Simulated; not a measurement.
# Vibrational modes of WS₂

Tungstenite (WS₂), trigonal, space group R3m (No. 160). Drawn is one of the zone-centre modes. The arrows give direction and relative size of each atom's displacement. Modes computed with PBEsol+D4 by linear response (a plane-wave cutoff of 420 eV and 12 × 12 × 12 k-points), at the computed lattice constants.

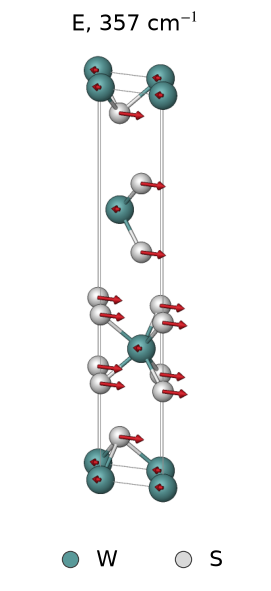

The E mode at 357 cm⁻¹ is twofold, so the motion can also point elsewhere; in it S has 74 % of the kinetic energy. The electric field that a polar vibration sets up near the zone centre splits off a longitudinal mode at a higher frequency, which isn't drawn here.

Measured cost: 3.6 min on 4 threads of Arm Neoverse V1, shared host (DFPT phonons, PBEsol+D4, WS2, 3 atoms, k-mesh 12×12×12, cutoff 420 eV).
